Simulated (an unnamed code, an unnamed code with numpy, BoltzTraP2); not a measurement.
## KI: electron mobility, acoustic against temperature, fitted and tested on a withheld row

System: KI, 1 K and 1 I in the cell, space group Pm-3m. Cell as run: a = 4.121, b = 4.121, c = 4.121 Å, angles 90.0, 90.0, 90.0°, 2 atoms. From the study “KI: polar coupling, polarons and model mobilities”.

Method: DFT LDA, scalar-relativistic, plane waves, PAW (unnamed code). Settings shared by all rows: cutoff 420 eV. The relaxation-time mobilities include in-scattering, computed again from the inputs after a first pass without it. The continuum model cannot tell whether a carrier traps itself on a few atoms, as holes do in many halides and oxides. Two models stand side by side: the polaron model dresses the carrier and counts polar modes alone, while the relaxation-time model keeps the bare mass and adds acoustic and impurity scattering, so their mobilities need not agree. Hellwarth's formula also reads low where kT is well under the phonon energy, by about 3kT/2ħω. These are closed-form models on parabolic, isotropic bands, good for trends.

Models at n = N_ionised = 1e16 cm^-3; no intervalley or optical deformation scattering.

Results; the value marked ? is withheld:

| temperature (K) | electron mobility, acoustic (cm²/Vs) |
| --- | --- |
| 100 | 14300 |
| 150 | 7780 |
| 200 | 5050 |
| 300 | 2750 |
| 400 | ? |
| 500 | 1280 |
| 700 | 772 |

**Question.** Fit the rows given and predict the electron mobility, acoustic at temperature = 400 K.

**Law.** Phonon-limited mobilities often follow a power of the temperature over a limited range, a straight line of ln μ against ln T. Only rows from 200 K up are used. In symbols, ln μ = c0 + c1 ln T, with electron mobility, acoustic in cm²/Vs.

**Fit.** Least squares on 4 rows: the means are 5.94195 for ln T and 7.56253 for ln μ; the sums about the means are Sxx = 0.916402 and Sxy = -1.37353. So c1 = Sxy/Sxx = -1.4988 and c0 = 7.56253 − c1 × 5.94195 = 16.469.

```
temperature (K)    ln T    ln μ  computed     fit  computed − fit
            200  5.2983  8.5271      5050  5053.9            -3.9
            300  5.7038  7.9194      2750  2752.2            -2.2
            500  6.2146  7.1546      1280  1279.9             0.1
            700  6.5511  6.6490       772   772.9            -0.9
```

The exponent is c1 = -1.5, so μ goes as T^-1.5 over this range. This recovers the T^(−3/2) law that the deformation-potential formula has built in.

**Prediction.** At temperature = 400 K, ln T = 5.9915, the fit gives ln μ = 7.4889, so the law predicts 1788.2 cm²/Vs. The computed value is 1790 cm²/Vs, 1.8 above the prediction (0.1 % of it). The row lies between fitted rows, so this is an interpolation.

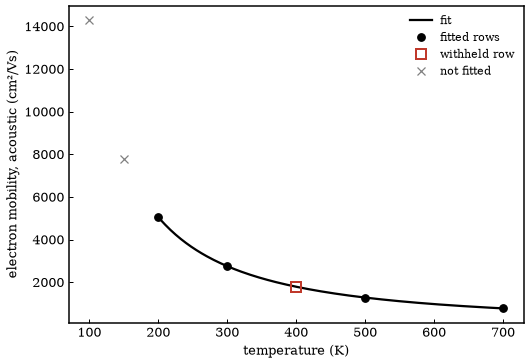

The rows, the fitted law and the withheld row.

Measured cost of this study's runs, whether or not they are used above (LDA, KI, 2 atoms), all on 2 threads of Arm Neoverse V2, shared host:

| program | run | k-mesh | cutoff | dense mesh | runs | wall time |
| --- | --- | --- | --- | --- | --- | --- |
| unnamed code | SCF | 4×4×4 | 420 eV | – | 1 | 0.63 s |
| unnamed code | cell relaxation | 6×6×6 | 420 eV | – | 3 | 2 to 4.9 s each |
| unnamed code | SCF | 6×6×6 | 420 eV | – | 1 | 1.1 s |
| unnamed code | SCF, dense-mesh levels and bands, from a saved state | 6×6×6 | 420 eV | 16×16×16 | 1 | 5.5 s |
| unnamed code | SCF and states at listed k-points, from a saved state | 6×6×6 | 420 eV | – | 1 | 4.8 s |
| BoltzTraP2 | BoltzTraP2 interpolation and integration | – | – | 16×16×16 | 1 | 4.9 s |
| unnamed code | SCF and states at listed k-points | 4×4×4 | 420 eV | – | 6 | 0.96 to 1.3 s each |
| unnamed code | DFPT phonons | 6×6×6 | 420 eV | – | 1 | 19 s |

[Launcher and loader lines and one remark on files are left out of these logs.]

[Logs are printed without paths, hosts, clocks, repeated set-up lines and the standing remarks that a program may print on its own settings, such as how far it seeks lower states.]

[Hosts, paths, dates, database ids (printed as entryN), source tags and the programs' standing remarks are cut or masked in the printed files.]
